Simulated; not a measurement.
W: single-point calculation

The run: single-point calculation of W (8 atoms in the cell). Method and program: DFT PBE, scalar-relativistic, plane waves, PAW, no spin polarisation.

The structure derives from an entry of the Crystallography Open Database. It belongs to a series of runs on one base structure; here: atom 1 (W) moved by (-0.300, -0.150) A along x and y. Figures and captions count atoms from 1; the log counts them from 0 in places.

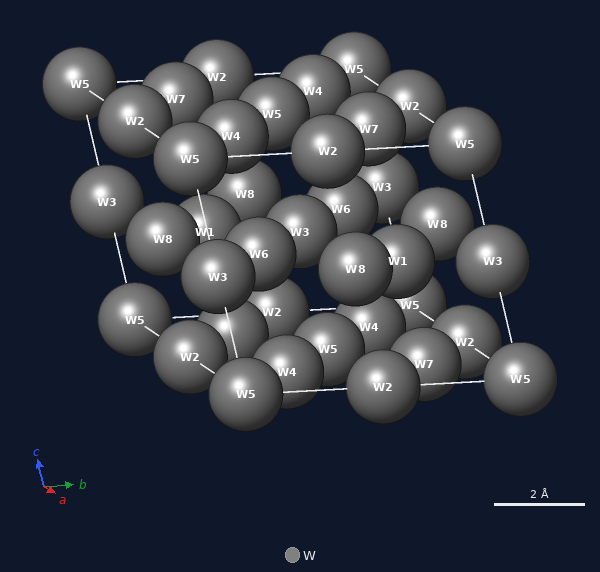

Fig. 1: The input geometry (spheres-only view of the cell 2 times as large as that of the calculation, set on its symmetry axes, seen slightly off an axis; atoms are numbered from 1 in the order of the input). An atom can appear more than once, as a periodic image.

## Input
```yaml
crystal:
  lattice:
    - [3.1835586449, 3.1835586449, -3.1835586449]
    - [-3.1835586449, -3.1835586449, -3.1835586449]
    - [-3.1835586449, 3.1835586449, 3.1835586449]
  atoms:
    - { symbol: W, position: [-0.023558542, 0.547117084, 0.023558542] }
    - { symbol: W, position: [0.5, 0.5, 0.0] }
    - { symbol: W, position: [0.0, 0.5, 0.5] }
    - { symbol: W, position: [0.5, 0.5, 0.5] }
    - { symbol: W, position: [0.0, 0.0, 0.0] }
    - { symbol: W, position: [0.5, 0.0, 0.0] }
    - { symbol: W, position: [0.0, 0.0, 0.5] }
    - { symbol: W, position: [0.5, 0.0, 0.5] }
basis:
  ecutwfc: 420
kpoints:
  mp_grid: { grid: [14, 14, 14] }
hamiltonian:
  xc: pbe
scf:
  occupations: { method: gaussian, width: 0.15 }
output:
  forces: true
  stress: true
  eigenvalues: true
  write_density: true
  write_potential: true
  elf: true
  volumetric_format: npy
```

Launched with:
```bash
dft run input.yaml --threads 2 --pin off --max-ram 5120MiB --backend cpu --events-out ev --progress --plain --runs-dir out
```

## The program's output
```
Engine: dft, x86_64-unknown-linux-gnu
Pseudopotentials: kind: paw
Pseudopotential: W, paw, valence charge 14, recommended cutoff 420 eV (normal), W.paw
Functional definition: PBE
  parameter kappa = 0.804
  parameter beta = 0.06672455060314922
  exchange = pbe_x(kappa = kappa, mu = beta*pi^2/3)
  correlation = pbe_c(beta = beta)
Crystal: 8 atoms, lattice volume = 129.062 Å³
Basis set: ecut = 420 eV, 2491 PW (Γ), exchange–correlation on 80×80×80 points (8 copies of the dense FFT grid, shifted against one another)
Bands: 68, of which v1, the nominal top of the filled ones, is band 56 counted from 1 (55 counted from 0)
Symmetry: 2 space group operations
Space group: Cm (ITA 8), of the structure as read, at distance tolerance 5.1e-5 Å
k-points: 744 of 2744 (time reversal used)
Non-local potential: W, projectors of the file, l = 0: 3, l = 1: 2, l = 2: 2, l = 3: 1
PAW form: soft (Blöchl's): semilocal exchange-correlation on the pseudo side does not see the compensation charge
PAW one-centre angular grid: W, 590 points (default); XC on 64 Gauss nodes
Initial density: superposition of atomic densities (neutral atoms: chi_scale 0, normalization atom), corrected by the library's trained network
Initial wavefunctions: pseudopotential atomic-orbital guess
Functional: x = pbe(κ = 0.804, μ = 0.2195149727645171), c = pbe(β = 0.06672455060314922)
SCF iter   1: F=—  HF=-83077.671827 eV  |F-HF|=—  |Δ(HF+E_count)|=         —  Δρ=3.26e-3  dr2=1.24e-2  ethr=1.77e-3  ⟨swp⟩=4.3  Hψ=183601  notcnv=0
preconditioner: auto → Kerker (q_TF=auto, 2.665 Å⁻¹)  [metal: Δε(μ)=0.002 eV  Ē_g=5.142 eV  σ=0.150 eV  W_gap=0.01  n_scr=42 (ndim 8)  ℏωp=22.6 eV  f_vac=0.000  D(μ)=4.20/eV (n_scr^D=42)]
SCF iter   2: F=—  HF=-83077.669805 eV  |F-HF|=—  |Δ(HF+E_count)|=   2.02e-3  Δρ=1.90e-3  dr2=4.62e-3  ethr=1.11e-5  ⟨swp⟩=1.7  Hψ=66992  notcnv=0  defer=1
SCF iter   3: F=—  HF=-83077.669044 eV  |F-HF|=—  |Δ(HF+E_count)|=   7.61e-4  Δρ=2.18e-4  dr2=8.04e-5  ethr=4.13e-6  ⟨swp⟩=2.0  Hψ=65553  notcnv=0  defer=1
SCF iter   4: F=—  HF=-83077.669019 eV  |F-HF|=—  |Δ(HF+E_count)|=   2.57e-5  Δρ=4.16e-5  dr2=2.20e-6  ethr=7.18e-8  ⟨swp⟩=2.4  Hψ=76748  notcnv=0  defer=1
SCF iter   5: F=—  HF=-83077.669018 eV  |F-HF|=—  |Δ(HF+E_count)|=   2.86e-7  Δρ=1.31e-5  dr2=2.34e-7  ethr=1.96e-9  ⟨swp⟩=2.0  Hψ=71281  notcnv=0  defer=1
SCF iter   6: F=-83077.669018 eV  HF=-83077.669018 eV  |F-HF|=1.85e-9  |Δ(HF+E_count)|=   4.72e-8  Δρ=1.94e-6  dr2=4.43e-9  ethr=8.93e-11  ⟨swp⟩=13.5  Hψ=332606  notcnv=0
SCF 1 converged in 6 iterations: F = -83077.669018 eV  dr2 = 4.43e-9
  greatest PAW one-centre occupation: 1.000 electrons in one spin orbital (limit 2), on the W atom at site 5 (counted from 0), in its partial waves of l = 0
SCF converged after 6 iterations
Free energy (F): -83077.669018 eV
Harris-Foulkes:  -83077.669018 eV  (|F-HF|=1.85e-9)
Internal energy: -83077.621623 eV  (E = F + TS)
E sigma→0 (E₀):  -83077.645321 eV
Entropy (-TS):   -0.047395 eV (-5.924 meV/atom)
Fermi energy:    22.097843 eV
--- Per-component energies (eV) ---
  E_band       = -698.476293
  E_kinetic    = 3600.348615
  E_local      = -4962.167675  (includes V_loc(G=0)·N_el)
  E_nonlocal   = 4.270207
  E_hartree    = 1784.561172
  E_xc         = -2135.499845
  E_vxc        = -1910.308645  (∫ρ·V_xc dr)
  E_paw        = -68499.925610  (= ΣΔE_a)
  E_vpaw       = -999.739386  (= ΣTr[D̂ρ^β])
  E_aug_tail   = -0.000499  (compensation charges beyond the density's cutoff)
  E_ewald      = -12869.207989
  E_smearing   = -0.047395  (= −TS)
  E_closure    = -0.000000  (closes the sum)
  Σ components = -83077.669018   (vs F -83077.669018, Δ=0.00e0)
--- Forces (eV/Å), atoms counted from 1 ---
  atom   1  W      5.07115054     2.40618421     0.00000000
  atom   2  W     -1.18577168    -1.12762573     1.14886595
  atom   3  W     -0.40257284     0.37430771     0.35267362
  atom   4  W     -0.06054440    -0.76901344     0.00000000
  atom   5  W     -1.18577168    -1.12762573    -1.14886595
  atom   6  W     -0.11410826    -0.12157948     0.00000000
  atom   7  W     -1.71980310    -0.00895831     0.00000000
  atom   8  W     -0.40257284     0.37430771    -0.35267362
  max |Σ_I F_I| component: 5.74e-6 eV/Å
--- Stress (GPa, compression-positive) ---
        5.443741       0.343704       0.000000
        0.343704       3.431703       0.000000
        0.000000       0.000000       2.713338
  P = ⅓ Tr σ = 3.8629 GPa (38.629 kbar)
--- Band table (eV; the first three rows and the last of 744) ---
  k-point 0: bands = ["-51.9378", "-51.8488", "-51.8229", "-51.8146", "-51.7911", "-51.7638", "-51.7528", "-51.6557", "-16.8730", "-16.8311", "-16.8052", "-16.7902", "-16.7818", "-16.7807", "-16.4531", "-16.4477", "-16.3885", "-16.0087", "-15.9712", "-15.9526", "-15.9417", "-15.9407", "-15.9157", "-15.5957", "-15.5765", "-15.5759", "-15.5711", "-15.5689", "-15.5637", "-15.5528", "-15.4246", "-15.4051", "12.6578", "15.9828", "15.9906", "15.9959", "16.0265", "16.0792", "16.0877", "16.4279", "16.5344", "18.5821", "18.6054", "18.6516", "18.7104", "18.8113", "18.8200", "20.7860", "21.0092", "21.0460", "22.6433", "22.7468", "22.7871", "22.8300", "22.8471", "22.9103", "23.8445", "24.1289", "24.2102", "24.3196", "24.3243", "24.3496", "24.3610", "24.5918", "25.0675", "25.1413", "25.2149", "25.2194"]
  k-point 1: bands = ["-51.9363", "-51.8490", "-51.8230", "-51.8146", "-51.7914", "-51.7642", "-51.7528", "-51.6562", "-16.8666", "-16.8237", "-16.7952", "-16.7839", "-16.7734", "-16.7693", "-16.4514", "-16.4476", "-16.3800", "-16.0135", "-15.9757", "-15.9547", "-15.9443", "-15.9436", "-15.9145", "-15.6025", "-15.5845", "-15.5823", "-15.5780", "-15.5726", "-15.5702", "-15.5632", "-15.4284", "-15.4064", "12.7190", "15.9952", "16.0226", "16.0381", "16.0790", "16.1247", "16.1393", "16.4661", "16.5795", "18.6002", "18.6053", "18.6919", "18.7311", "18.8420", "18.8524", "20.7515", "20.9933", "21.0965", "22.4169", "22.5275", "22.5747", "22.6437", "22.7175", "22.7476", "23.7796", "24.1004", "24.1100", "24.2877", "24.3255", "24.3467", "24.3566", "24.5504", "25.1369", "25.2418", "25.2792", "25.3003"]
  k-point 2: bands = ["-51.9320", "-51.8496", "-51.8233", "-51.8146", "-51.7922", "-51.7652", "-51.7528", "-51.6579", "-16.8483", "-16.8023", "-16.7718", "-16.7632", "-16.7492", "-16.7320", "-16.4637", "-16.4316", "-16.3537", "-16.0283", "-15.9895", "-15.9636", "-15.9529", "-15.9522", "-15.9072", "-15.6319", "-15.6173", "-15.6021", "-15.5995", "-15.5879", "-15.5810", "-15.5739", "-15.4393", "-15.4096", "12.8998", "16.0187", "16.1392", "16.1440", "16.2280", "16.2687", "16.2873", "16.5767", "16.7145", "18.6150", "18.6321", "18.7660", "18.8568", "18.9180", "18.9470", "20.6422", "20.9340", "21.2503", "21.8703", "22.0578", "22.1202", "22.1688", "22.3285", "22.3328", "23.5766", "23.8333", "24.0603", "24.1819", "24.2861", "24.3368", "24.3379", "24.5264", "25.2061", "25.2478", "25.3726", "25.4276"]
  k-point 743: bands = ["-51.8596", "-51.8468", "-51.8269", "-51.8158", "-51.8122", "-51.7956", "-51.7517", "-51.6808", "-16.5339", "-16.4531", "-16.3145", "-16.2436", "-16.2220", "-16.2180", "-16.2147", "-16.1967", "-16.1629", "-16.1444", "-16.1320", "-16.1127", "-16.0709", "-16.0427", "-16.0290", "-16.0044", "-15.9980", "-15.9906", "-15.9659", "-15.9654", "-15.9558", "-15.8572", "-15.6302", "-15.6097", "16.8639", "16.9565", "16.9866", "17.0182", "17.0242", "17.2209", "18.6743", "18.7686", "19.0254", "19.1614", "19.1964", "19.2760", "19.3515", "19.3796", "19.4244", "19.6263", "19.6345", "19.8721", "21.0804", "21.3009", "21.3167", "21.5831", "21.6335", "21.6538", "21.6623", "21.6803", "21.6912", "21.7808", "22.2107", "22.2572", "22.9875", "23.5025", "23.5137", "23.7326", "23.7364", "24.5486"]
```

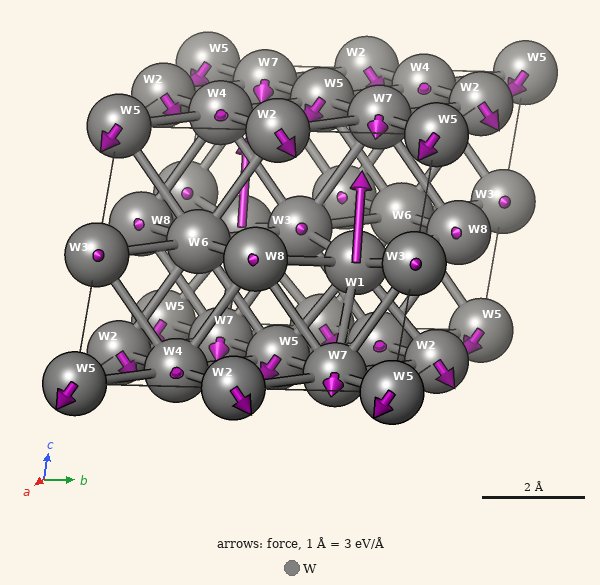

Fig. 2: Forces on the atoms as pink arrows (ball-and-stick view of the cell 2 times as large as that of the calculation, set on its symmetry axes, seen slightly off an axis; atoms are numbered from 1 in the order of the input); the smallest are left out. The largest act on W1 (5.61 eV/Å); W2, W5 (2.00 eV/Å); W7 (1.72 eV/Å). The geometry is not a stationary point of this energy.

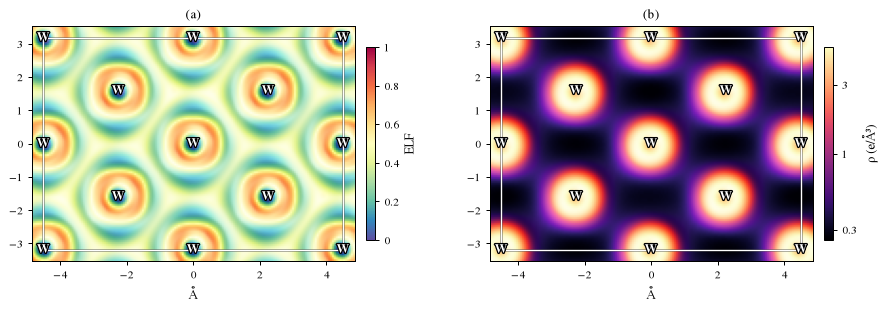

Fig. 3: (a) ELF; (b) valence pseudo-density on the (001) plane of the conventional cell. The section cuts through W sites. W–W (2.76 Å): ρ at the midpoint is about 0.41 e/Å³; the ELF is about 0.40 at the midpoint, which marks metallic bonding. Away from the nuclei the density in this plane falls to 0.25 e/Å³ at its lowest. The strong features right at W lie inside the PAW spheres (semicore, d or f shells) and say nothing about bonding. The fields are those of the smooth PAW valence density.

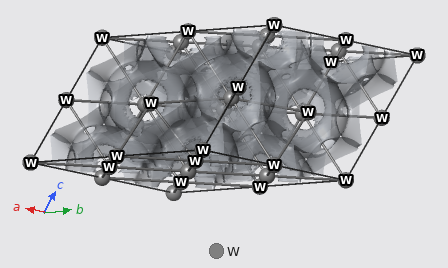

Fig. 4: Isosurface of the electron localisation function at 0.4 (grey), seen at an oblique angle. Core shells and regions of very low density are left out. Sticks mark near contacts. The outline is the cell set on symmetry axes. The ELF exceeds this value in one network that runs through the whole crystal, counted in one cell of 16 atoms.  Values along the shortest contacts: W–W (2.51 Å): the ELF is about 0.45 at the midpoint, as expected for metallic bonding. W–W (2.69 Å): the ELF is about 0.40 at the midpoint (metallic bonding.

## Summary

```tsv
quantity	value
outcome	converged
space group (tolerance 0.01 Å)	Cm (8)
electrons treated	112
free energy	−83077.6690 eV
Fermi energy	22.098 eV
gap on the k-point mesh	none (metallic)
pressure	3.86 GPa
largest force (length of the vector)	5.613 eV/Å
hardware	2 threads of AMD EPYC (Zen 3), 32 GiB of memory available, shared host
wall time	4 min (CPU time 7.9 min)
peak memory	3.9 GiB
```

Spin–orbit coupling is left out, which matters for W.
